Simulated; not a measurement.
# Which transitions make the dielectric constant of NaI?

NaI in the cubic space group Fm3̄m, a = 6.473 Å. The response was computed with PBE, from independent transitions between the bands, on a mesh of 6 × 6 × 6 k-points, with Gaussian lines of 0.25 eV full width.

All transitions between bands add to the electrons' share of the dielectric constant, ε∞, each weighted by the inverse of its energy.

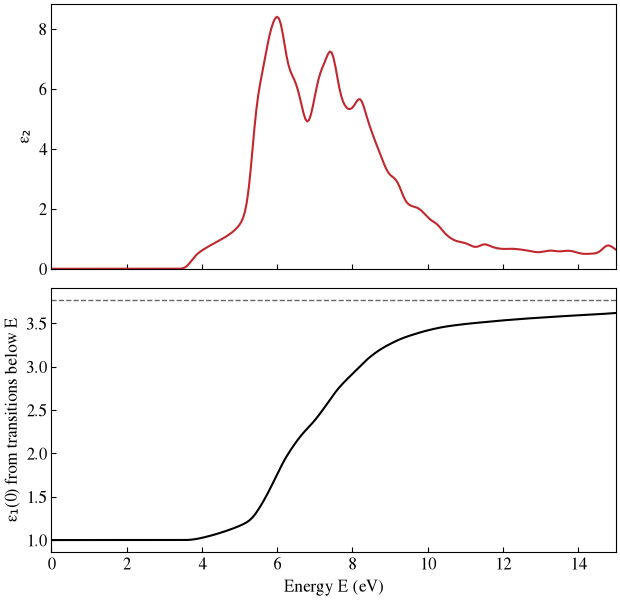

The lower curve adds up the transitions by ε₁(0) = 1 + (2/π) ∫ ε₂(E)/E dE, from zero to the energy on the axis. The dashed line marks where the run's own curve of ε₁ starts, 3.77. Half of what exceeds 1 is reached at 7.0 eV; transitions above 10 eV add 0.36. The integral ends at 3.62, so a small part comes from transitions beyond the plot. Weighted with E instead of 1/E, the same integral counts electrons: up to 15 eV it comes to 7.2 electrons for each NaI.

Local fields, left out here, as a rule lower ε∞. The attraction between electron and hole is left out; it would move strength to lower energies. PBE as a rule gives too small a gap, and with it too large a dielectric constant. Spin–orbit coupling, sizeable for I, isn't included.

Run time: 4 s on 4 threads of Arm Neoverse V1, shared host (SCF and optical response, PBE, NaI, 2 atoms, k-mesh 6×6×6, cutoff 420 eV, dense mesh 6×6×6).
